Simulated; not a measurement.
## Electronic structure of Al in real space

The calculation's input:

```
crystal:
  lattice:
    - [-1.59121869, 1.59121869, 1.59121869]
    - [1.59121869, -1.59121869, 1.59121869]
    - [1.59121869, 1.59121869, -1.59121869]
  atoms:
    - { symbol: Al, position: [0.0, 0.0, 0.0] }
hamiltonian:
  xc: pbe
  pseudopotentials: { kind: paw }
kpoints:
  mp_grid: { grid: [12, 12, 12] }
scf:
  occupations: { method: gaussian, width: 0.017 }
output:
  forces: true
  stress: true
  eigenvalues: true
  write_density: true
  write_potential: true
  elf: true
  volumetric_format: npy
```

Command:

```sh
dft run input.yaml --threads 2 --pin off --max-ram 5632MiB --backend cpu --events-out ev --progress --plain --runs-dir out
```

Below, planes, directions and counts refer to the conventional cell (a = 3.18 Å, b = 3.18 Å, c = 3.18 Å, α = 90.00°, β = 90.00°, γ = 90.00°).

Space group Im-3m; a structure from a database of computed crystals, not necessarily the ambient phase; computed pressure about 4 GPa in this cell.

The calculation used Kohn-Sham DFT of a periodic cell, PBE, built-in PAW.

In a PAW calculation such maps are meaningful between the atoms, not at the nuclei.

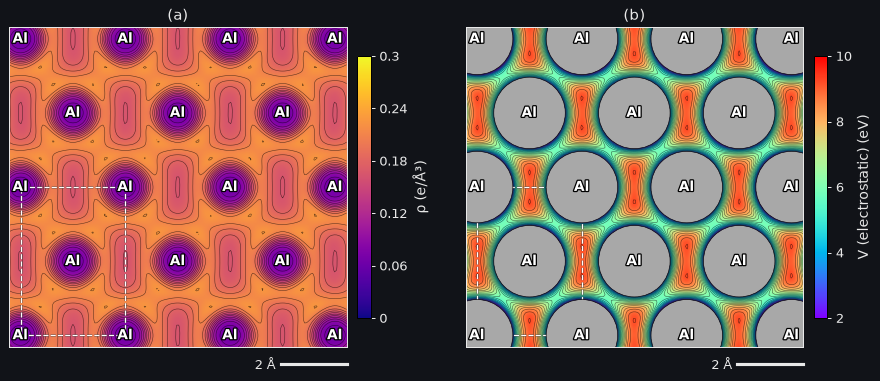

Figure 1. (a) valence pseudo-density; (b) electrostatic potential energy of an electron on the (011̄) plane of the conventional cell. Grey discs cover the atomic cores in the potential map.

What does the map show?

Answer. Atoms in the plane: Al.
Al–Al (2.76 Å): ρ at the midpoint is about 0.22 e/Å³.
Between the atoms the lowest density in this plane is 0.16 e/Å³.
Outside the cores the potential energy rises away from the atoms and is highest about 1.7 Å from the nearest atoms; its zero is arbitrary.

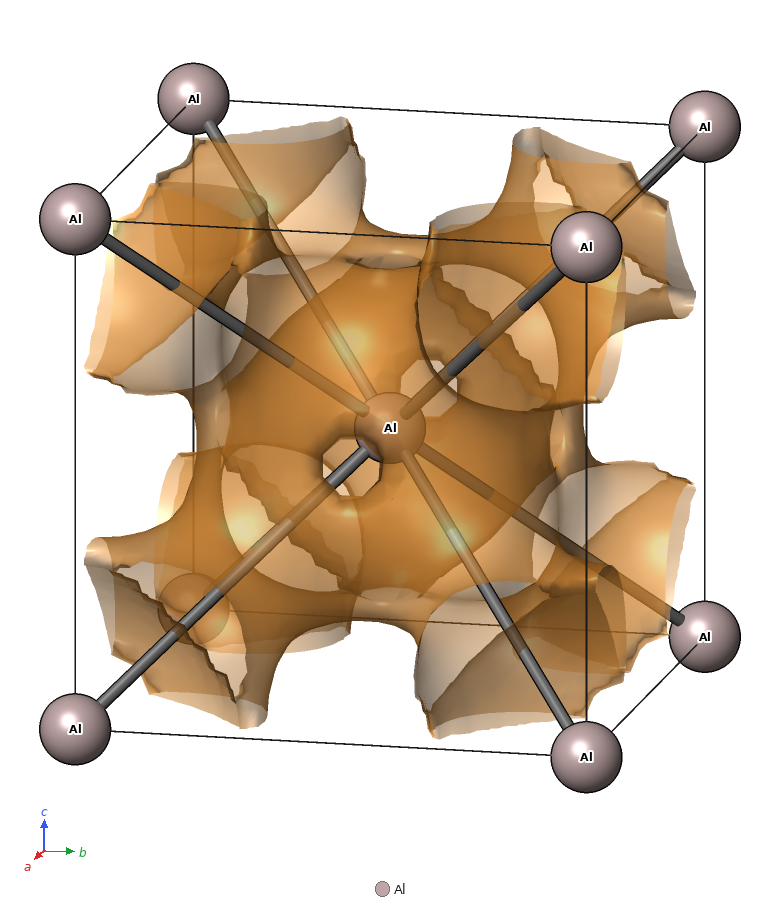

Figure 2. Isosurface of the electron localisation function at 0.55 (orange), seen slightly off an axis. Only the valence region is drawn (cores and ρ < 0.01 e/Å³ removed). Sticks mark near contacts.

Identify the bonds, lone pairs and shells in this picture.

Answer. The ELF exceeds this value in one network that runs through the whole crystal, counted in one cell of 2 atoms. Any copies at cell faces, edges or corners count once. There are no localised bonds or lone pairs at this value. Profiles from the grid: Al–Al (2.76 Å): the ELF peaks at about 0.65 between the atoms.

The PBE single point behind this took 0.4 s (wall time) on 2 threads of Arm Neoverse V2, with a peak memory of 0.24 GiB. The host was shared with other jobs. The program was a development build.
